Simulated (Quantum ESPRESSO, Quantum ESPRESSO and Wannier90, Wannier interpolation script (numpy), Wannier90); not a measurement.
## Ti: spin Hall conductivity from Wannier functions

Wanted: a Wannier model of Ti with spin–orbit coupling and its spin Hall conductivity.

Method: PBE, plane waves, spinors with spin–orbit coupling; Wannier interpolation, in Quantum ESPRESSO and Wannier90.

## Step 1: Set-up

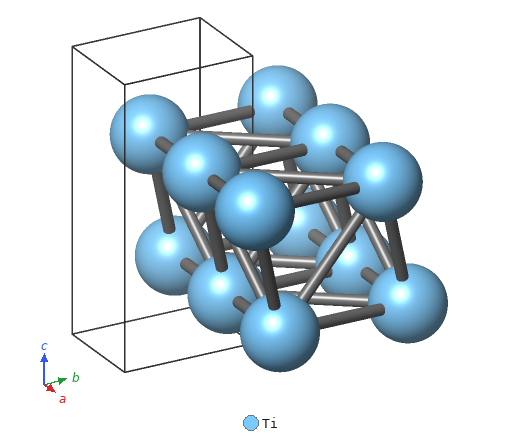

The cell as given, slightly off an axis (titanium blue). 3×2×1 cells are drawn.

The cell is taken from the Crystallography Open Database. 

## Step 2: Self-consistent run

Without spin–orbit coupling the spin Hall conductivity of a non-magnetic crystal vanishes, so the run uses two-component states. It also sets the energy scale for the windows of the Wannier step.

scf.in reads:

```
&control
  calculation = 'scf', prefix = 'w', outdir = './tmp', pseudo_dir = './pseudo'
/
&system
  ibrav = 0, nat = 2, ntyp = 1
  ecutwfc = 71
  occupations = 'smearing', smearing = 'fd', degauss = 0.003675
  nbnd = 55
  noncolin = .true., lspinorb = .true.
/
&electrons
  conv_thr = 1e-09, mixing_beta = 0.4, mixing_mode = 'plain', electron_maxstep = 100
/
CELL_PARAMETERS angstrom
 2.95000000 0.00000000 0.00000000
 -1.47500000 2.55477494 0.00000000
 0.00000000 0.00000000 4.68000000
ATOMIC_SPECIES
 Ti 1.0 Ti.upf
ATOMIC_POSITIONS crystal
 Ti 0.33333333 0.66666667 0.25000000
 Ti 0.66666667 0.33333333 0.75000000
K_POINTS automatic
 8 8 5 0 0 0
```

Run with:

```bash
$ OMP_NUM_THREADS=1 mpirun -n 4 pw.x -nk 4 -in scf.in > scf.out
```

The log of the run:

```text
[excerpt: banner, timings and solver notes left out]
Program PWSCF v.7.5 starts
     bravais-lattice index     =            0
     lattice parameter (alat)  =       5.5747  a.u.
     unit-cell volume          =     238.0220 (a.u.)^3
     number of atoms/cell      =            2
     number of atomic types    =            1
     number of electrons       =        24.00
     number of Kohn-Sham states=           55
     kinetic-energy cutoff     =      71.0000  Ry
     charge density cutoff     =     284.0000  Ry
     scf convergence threshold =      1.0E-09
     mixing beta               =       0.4000
     number of iterations used =            8  plain     mixing
     Exchange-correlation= PBE
                           (   1   4   3   4   0   0   0)
     Non magnetic calculation with spin-orbit
     celldm(1)=   5.574692  celldm(2)=   0.000000  celldm(3)=   0.000000
     celldm(4)=   0.000000  celldm(5)=   0.000000  celldm(6)=   0.000000
     crystal axes: (cart. coord. in units of alat)
               a(1) = (   1.000000   0.000000   0.000000 )
               a(2) = (  -0.500000   0.866025   0.000000 )
               a(3) = (   0.000000   0.000000   1.586441 )
     reciprocal axes: (cart. coord. in units 2 pi/alat)
               b(1) = (  1.000000  0.577350 -0.000000 )
               b(2) = (  0.000000  1.154701  0.000000 )
               b(3) = (  0.000000 -0.000000  0.630342 )
     PseudoPot. # 1 for Ti read from file:
     ./pseudo/Ti.upf
     Pseudo is Norm-conserving + core correction, Zval = 12.0
     Generated using ONCVPSP code by D. R. Hamann
     atomic species   valence    mass     pseudopotential
     Ti               12.00     1.00000     Ti( 1.00)
     24 Sym. Ops., with inversion, found (12 have fractional translation)
   Cartesian axes
     site n.     atom                  positions (alat units)
         1        Ti     tau(   1) = (  -0.0000000   0.5773503   0.3966102  )
         2        Ti     tau(   2) = (   0.5000000   0.2886751   1.1898305  )
     number of k points=    30  Fermi-Dirac smearing, width (Ry)=  0.0037
                       cart. coord. in units 2pi/alat
        k(    1) = (   0.0000000   0.0000000   0.0000000), wk =   0.0031250
        k(    2) = (   0.0000000   0.0000000   0.1260684), wk =   0.0062500
        k(    3) = (   0.0000000   0.0000000   0.2521368), wk =   0.0062500
        k(    4) = (   0.0000000   0.1443376   0.0000000), wk =   0.0187500
        k(    5) = (   0.0000000   0.1443376   0.1260684), wk =   0.0375000
        k(    6) = (   0.0000000   0.1443376   0.2521368), wk =   0.0375000
        k(    7) = (   0.0000000   0.2886751   0.0000000), wk =   0.0187500
[... cut ...]
   -19.7315 -19.7315 -19.7011 -19.7011 -19.6826 -19.6826 -19.5745 -19.5745
    11.5073  11.5073  11.5526  11.5526  11.7314  11.7314  12.0185  12.0185
    13.3640  13.3640  13.5260  13.5260  14.5682  14.5682  16.0938  16.0938
    16.3718  16.3718  16.4410  16.4410  18.4511  18.4511  19.1913  19.1913
    20.6214  20.6214  23.5623  23.5623  24.0020  24.0020  25.2898  25.2898
    25.9454  25.9454  26.4714  26.4714  27.4950  27.4950  36.1631
          k = 0.2500 0.5774 0.1261 (  2397 PWs)   bands (ev):
   -43.5451 -43.5451 -43.5310 -43.5310 -20.3603 -20.3603 -20.3410 -20.3410
   -19.7861 -19.7861 -19.6916 -19.6916 -19.6395 -19.6395 -19.5489 -19.5489
    11.3683  11.3683  11.7972  11.7972  11.9321  11.9321  12.0240  12.0240
    13.2649  13.2649  13.3969  13.3969  14.5645  14.5645  15.9282  15.9282
    16.1240  16.1240  16.4411  16.4411  18.6878  18.6878  19.2026  19.2026
    20.9842  20.9842  22.6887  22.6887  23.0419  23.0419  25.0885  25.0885
    26.6738  26.6738  27.5012  27.5012  29.2902  29.2902  35.4020
          k = 0.2500 0.5774 0.2521 (  2381 PWs)   bands (ev):
   -43.5407 -43.5407 -43.5353 -43.5353 -20.3826 -20.3826 -20.3524 -20.3524
   -19.8230 -19.8230 -19.6948 -19.6948 -19.6042 -19.6042 -19.5071 -19.5071
    11.4389  11.4389  11.6538  11.6538  12.3368  12.3368  12.4525  12.4525
    12.9604  12.9604  13.0994  13.0994  14.6885  14.6885  15.1416  15.1416
    16.2415  16.2415  16.4145  16.4145  19.0138  19.0138  19.1917  19.1917
    21.4981  21.4981  21.8068  21.8068  22.7028  22.7028  23.7144  23.7144
    28.8939  28.8939  29.6538  29.6538  31.6963  31.6963  32.7844
     the Fermi energy is    13.1795 ev
!    total energy              =    -237.39483785 Ry
     estimated scf accuracy    <          3.3E-10 Ry
     smearing contrib. (-TS)   =      -0.00109393 Ry
     internal energy E=F+TS    =    -237.39374392 Ry
     The total energy is F=E-TS. E is the sum of the following terms:
     one-electron contribution =     -82.24800859 Ry
     hartree contribution      =      48.80750448 Ry
     xc contribution           =     -34.87116179 Ry
     ewald contribution        =    -169.08207802 Ry
     convergence has been achieved in   8 iterations
     XML data file, charge density, pseudopotentials, collected wavefunctions
     Called by init_run:
     Called by electrons:
     Called by c_bands:
     Called by *egterg:
     Called by h_psi:
                                        0.00s GPU  (     269 calls)
     General routines
     Parallel routines
=------------------------------------------------------------------------------=
   JOB DONE.
=------------------------------------------------------------------------------=
=------------------------------------------------------------------------------=
   JOB DONE.
=------------------------------------------------------------------------------=
```

The job ended after 21 s (4 MPI ranks of Intel Xeon Platinum 8488C (Sapphire Rapids), shared host; 82 s of CPU time).

This step gave:

```
Fermi energy : 13.18 eV
```

The run, held to time reversal, converged; its Fermi energy lies at 13.18 eV on this program's zero.

## Step 3: States along a path

A path that lies mostly off the mesh serves as the test of the interpolation.

bands.in reads:

```
&control
  calculation = 'bands', prefix = 'w', outdir = './tmp', pseudo_dir = './pseudo', verbosity = 'low'
/
&system
  ibrav = 0, nat = 2, ntyp = 1
  ecutwfc = 71
  occupations = 'smearing', smearing = 'fd', degauss = 0.003675
  nbnd = 55
  noncolin = .true., lspinorb = .true.
/
&electrons
  conv_thr = 1e-09, mixing_beta = 0.4, mixing_mode = 'plain', electron_maxstep = 100, diago_full_acc = .true.
/
CELL_PARAMETERS angstrom
 2.95000000 0.00000000 0.00000000
 -1.47500000 2.55477494 0.00000000
 0.00000000 0.00000000 4.68000000
ATOMIC_SPECIES
 Ti 1.0 Ti.upf
ATOMIC_POSITIONS crystal
 Ti 0.33333333 0.66666667 0.25000000
 Ti 0.66666667 0.33333333 0.75000000
K_POINTS crystal_b
6
 0.00000000 0.00000000 0.00000000 10
 0.50000000 0.00000000 0.00000000 10
 0.33333333 0.33333333 0.00000000 10
 0.00000000 0.00000000 0.00000000 10
 0.00000000 0.00000000 0.50000000 10
 0.50000000 0.00000000 0.50000000 10
```

Run with:

```bash
$ OMP_NUM_THREADS=1 mpirun -n 4 pw.x -nk 4 -in bands.in > bands.out
```

The log of the run:

```text
[excerpt: banner, timings and solver notes left out]
[banner, memory and clock lines left out]
     bravais-lattice index     =            0
     lattice parameter (alat)  =       5.5747  a.u.
     unit-cell volume          =     238.0220 (a.u.)^3
     number of atoms/cell      =            2
     number of atomic types    =            1
     number of electrons       =        24.00
     number of Kohn-Sham states=           55
     kinetic-energy cutoff     =      71.0000  Ry
     charge density cutoff     =     284.0000  Ry
     Exchange-correlation= PBE
[...]
-43.5452 -43.5452 -43.5452 -43.5452 -20.3849 -20.3849 -20.3849 -20.3849
   -19.7371 -19.7371 -19.7371 -19.7371 -19.5079 -19.5079 -19.5079 -19.5079
    10.6691  10.6691  10.6691  10.6691  12.3733  12.3733  12.3733  12.3733
    14.4535  14.4535  14.4535  14.4535  14.8838  14.8838  14.8838  14.8838
    16.6100  16.6100  16.6100  16.6100  16.9028  16.9028  16.9028  16.9028
    21.5420  21.5420  21.5420  21.5420  27.6265  27.6265  27.6265  27.6265
    27.7385  27.7385  27.7385  27.7385  30.6549  30.6549  30.6549
     XML data file, pseudopotentials, collected wavefunctions
                                        0.00s GPU  (     520 calls)
                                        0.00s GPU  (     520 calls)
```

Elapsed: 28 s, on 4 MPI ranks.

## Step 4: States on the Wannier mesh

This interface needs every point of a uniform mesh, without symmetry, and many empty states for the outer window.

nscf.in reads:

```
&control
  calculation = 'nscf', prefix = 'w', outdir = './tmp', pseudo_dir = './pseudo', verbosity = 'low'
/
&system
  ibrav = 0, nat = 2, ntyp = 1
  ecutwfc = 71
  occupations = 'smearing', smearing = 'fd', degauss = 0.003675
  nbnd = 90
  noncolin = .true., lspinorb = .true.
  nosym = .true., noinv = .true.
/
&electrons
  conv_thr = 1e-09, mixing_beta = 0.4, mixing_mode = 'plain', electron_maxstep = 100, diago_full_acc = .true.
/
CELL_PARAMETERS angstrom
 2.95000000 0.00000000 0.00000000
 -1.47500000 2.55477494 0.00000000
 0.00000000 0.00000000 4.68000000
ATOMIC_SPECIES
 Ti 1.0 Ti.upf
ATOMIC_POSITIONS crystal
 Ti 0.33333333 0.66666667 0.25000000
 Ti 0.66666667 0.33333333 0.75000000
K_POINTS crystal
75
 0.0000000000 0.0000000000 0.0000000000 0.01333333
 0.0000000000 0.0000000000 0.3333333333 0.01333333
 0.0000000000 0.0000000000 0.6666666667 0.01333333
 ... (the rest of the uniform mesh)
```

Run with:

```bash
$ OMP_NUM_THREADS=1 mpirun -n 4 pw.x -nk 4 -in nscf.in > nscf.out
```

The log of the run:

```text
[excerpt: banner, timings and solver notes left out]
[banner, memory and clock lines left out]
     bravais-lattice index     =            0
     lattice parameter (alat)  =       5.5747  a.u.
     unit-cell volume          =     238.0220 (a.u.)^3
     number of atoms/cell      =            2
     number of atomic types    =            1
     number of electrons       =        24.00
     number of Kohn-Sham states=           90
     kinetic-energy cutoff     =      71.0000  Ry
     charge density cutoff     =     284.0000  Ry
[...]
34.4347  34.4347  36.0027  36.0027  37.3018  37.3018  37.3334  37.3334
    41.3876  41.3876  42.5041  42.5041  42.8866  42.8866  43.1353  43.1353
    45.0182  45.0182  47.7435  47.7435  48.0707  48.0707  49.9076  49.9076
    50.1247  50.1247  51.6077  51.6077  52.7668  52.7668  52.8111  52.8111
    53.9280  53.9280
     the Fermi energy is    13.1569 ev
     (compare with:    13.1795 eV, computed in scf)
     XML data file, pseudopotentials, collected wavefunctions
                                        0.00s GPU  (     692 calls)
                                        0.00s GPU  (     692 calls)
```

It took 73 s on 4 MPI ranks.

## Step 5: Overlaps, projections and spin matrices

Overlaps between neighbouring points give spreads and the position operator; the spin matrices serve the spin current.

pw2wan.in reads:

```
&inputpp
  outdir = './tmp', prefix = 'w', seedname = 'w'
  write_mmn = .true., write_amn = .true., write_spn = .true., spn_formatted = .true.
/
```

Run with:

```bash
$ OMP_NUM_THREADS=1 mpirun -n 4 pw2wannier90.x -in pw2wan.in > pw2wannier90.out
```

The log of the run:

```text
[excerpt: banner, timings and solver notes left out]
[banner, memory and clock lines left out]
     Reading nscf_save data
     ./tmp/w.save/
     IMPORTANT: XC functional enforced from input :
     Exchange-correlation= PBE
                           (   1   4   3   4   0   0   0)
     Any further DFT definition will be discarded
     Please, verify this is what you really want
     Reading collected, re-writing distributed wavefunctions
      Spin CASE ( non-collinear )
  Wannier mode is: standalone
  -----------------
  *** Reading nnkp
  -----------------
[...]
-0.000005    0.577353    0.396610  1  1  1    1.000000
[... cut ...]
  *** Compute  A projections
  Number of local k points =       75
  AMN calculated
  ---------------
  *** Compute  M
  ---------------
  Number of local k points =       75
  MMN calculated
  ------------------
  *** Compute  Spin
  ------------------
  Number of local k points =       75
  SPIN calculated
  *** Orbital terms are not computed
  *** SHC terms are not computed
  ----------------
  *** Write bands
  ----------------
  *** Plot info is not printed
  *** Parity info is not printed
  ------------
  *** Stop pp
  ------------
     Internal routines:
     Internal routines:
```

Wall time 23 s (4 MPI ranks).

## Step 6: Wannier90

The subspace is chosen for smoothness across the zone with the frozen states kept; with no localisation steps the functions are the projections of the trial orbitals on that subspace.

w.win reads:

```
num_wann = 36
num_bands = 74
exclude_bands = 1-16
dis_win_max = 50.72
dis_froz_max = 16.18
dis_num_iter = 100
dis_conv_tol = 1e-7
dis_mix_ratio = 0.8
num_iter = 0
conv_tol = 1e-6
conv_window = 4
num_print_cycles = 50
guiding_centres = true
spinors = true
spn_formatted = true
write_u_matrices = true
begin projections
f=0.333333,0.666667,0.250000:s;p;d
f=0.666667,0.333333,0.750000:s;p;d
end projections
begin unit_cell_cart
ang
 2.95000000 0.00000000 0.00000000
 -1.47500000 2.55477494 0.00000000
 0.00000000 0.00000000 4.68000000
end unit_cell_cart
begin atoms_frac
Ti 0.33333333 0.66666667 0.25000000
Ti 0.66666667 0.33333333 0.75000000
end atoms_frac
mp_grid = 5 5 3
begin kpoints
 0.0000000000 0.0000000000 0.0000000000
 0.0000000000 0.0000000000 0.3333333333
 0.0000000000 0.0000000000 0.6666666667
 ... (the rest of the uniform mesh)
end kpoints
```

Run with:

```bash
$ OMP_NUM_THREADS=1 mpirun -n 4 wannier90.x w > wannier90.out
```

The log of the run:

```text
[excerpt: banners, tables of k-points and intermediate centres left out]
                                    SYSTEM
                                    ------
                              Lattice Vectors (Ang)
                    a_1     2.950000   0.000000   0.000000
                    a_2    -1.475000   2.554775   0.000000
                    a_3     0.000000   0.000000   4.680000
                   Unit Cell Volume:      35.27122  (Ang^3)
                        Reciprocal-Space Vectors (Ang^-1)
                    b_1     2.129893   1.229694  -0.000000
                    b_2     0.000000   2.459389   0.000000
                    b_3     0.000000  -0.000000   1.342561
 *----------------------------------------------------------------------------*
 |   Site       Fractional Coordinate          Cartesian Coordinate (Ang)     |
 +----------------------------------------------------------------------------+
 | ti   1   0.33333   0.66667   0.25000   |   -0.00000   1.70318   1.17000    |
 | ti   2   0.66667   0.33333   0.75000   |    1.47500   0.85159   3.51000    |
 *----------------------------------------------------------------------------*
                                ------------
                                K-POINT GRID
                                ------------
             Grid size =  5 x  5 x  3      Total points =   75
 *---------------------------------- MAIN ------------------------------------*
 |  Number of Wannier Functions               :                36             |
 |  Number of Objective Wannier Functions     :                36             |
 |  Number of input Bloch states              :                74             |
[... cut ...]
  WF centre and spread    4  ( -0.000007,  1.703187,  1.170000 )     2.26385386
  WF centre and spread    5  (  0.000003,  1.717880,  1.170000 )     2.17116619
  WF centre and spread    6  (  0.000003,  1.717880,  1.170000 )     2.17116619
  WF centre and spread    7  (  0.000003,  1.687350,  1.170000 )     2.17120770
  WF centre and spread    8  (  0.000003,  1.687350,  1.170000 )     2.17120770
  WF centre and spread    9  (  0.000001,  1.703183,  1.170000 )     0.78134555
  WF centre and spread   10  (  0.000001,  1.703183,  1.170000 )     0.78134555
  WF centre and spread   11  (  0.000007,  1.723971,  1.170000 )     0.80890844
  WF centre and spread   12  (  0.000007,  1.723971,  1.170000 )     0.80890844
  WF centre and spread   13  ( -0.000000,  1.682073,  1.170000 )     0.80891187
  WF centre and spread   14  ( -0.000000,  1.682073,  1.170000 )     0.80891187
  WF centre and spread   15  (  0.000006,  1.704538,  1.170000 )     0.81099636
  WF centre and spread   16  (  0.000006,  1.704538,  1.170000 )     0.81099636
  WF centre and spread   17  (  0.000006,  1.701818,  1.170000 )     0.81099592
  WF centre and spread   18  (  0.000006,  1.701818,  1.170000 )     0.81099592
  WF centre and spread   19  (  1.474992,  0.851596,  3.510000 )     2.12617488
  WF centre and spread   20  (  1.474992,  0.851596,  3.510000 )     2.12617488
  WF centre and spread   21  (  1.475007,  0.851588,  3.510000 )     2.26385386
  WF centre and spread   22  (  1.475007,  0.851588,  3.510000 )     2.26385386
  WF centre and spread   23  (  1.474998,  0.836895,  3.510000 )     2.17116619
  WF centre and spread   24  (  1.474998,  0.836895,  3.510000 )     2.17116619
  WF centre and spread   25  (  1.474997,  0.867425,  3.510000 )     2.17120770
  WF centre and spread   26  (  1.474997,  0.867425,  3.510000 )     2.17120770
  WF centre and spread   27  (  1.474999,  0.851592,  3.510000 )     0.78134555
  WF centre and spread   28  (  1.474999,  0.851592,  3.510000 )     0.78134555
  WF centre and spread   29  (  1.474993,  0.830804,  3.510000 )     0.80890844
  WF centre and spread   30  (  1.474993,  0.830804,  3.510000 )     0.80890844
  WF centre and spread   31  (  1.475000,  0.872702,  3.510000 )     0.80891187
  WF centre and spread   32  (  1.475000,  0.872702,  3.510000 )     0.80891187
  WF centre and spread   33  (  1.474995,  0.850237,  3.510000 )     0.81099636
  WF centre and spread   34  (  1.474995,  0.850237,  3.510000 )     0.81099636
  WF centre and spread   35  (  1.474994,  0.852957,  3.510000 )     0.81099592
  WF centre and spread   36  (  1.474994,  0.852957,  3.510000 )     0.81099592
  Sum of centres and spreads ( 26.550000, 45.985949, 84.240000 )    51.01424309
         Spreads (Ang^2)       Omega I      =    29.650503277
        ================       Omega D      =     0.019223869
                               Omega OD     =    21.344516005
    Final Spread (Ang^2)       Omega Total  =    51.014243152
 Writing checkpoint file w.chk... done
 *---------------------------------------------------------------------------*
 |                               PLOTTING                                    |
 *---------------------------------------------------------------------------*
 *===========================================================================*
 *===========================================================================*
 All done: wannier90 exiting
```

Read from the output:

```yaml
gauge_invariant_spread: 29.65 Å²
diagonal_spread: 0.01922 Å²
off_diagonal_spread: 21.34 Å²
total_spread: 51.01 Å²
```

(Continued in part 2 of 2.)

[Logs and program files are shortened in this print: banners, set-up blocks, solver, clock and traceback lines can be left out without a mark of their own.]

[Logs are printed without paths, hosts, clocks, repeated set-up lines and the standing remarks that a program may print on its own settings, such as how far it seeks lower states.]

[Hosts, paths, dates, database ids (printed as entryN), source tags and the programs' standing remarks are cut or masked in the printed files.]

[Where a cell is said to come from a database of computed structures, the database is the Materials Project.]

[Lattice constants of own cells that a recipe calls measured were typed without a cited source.]
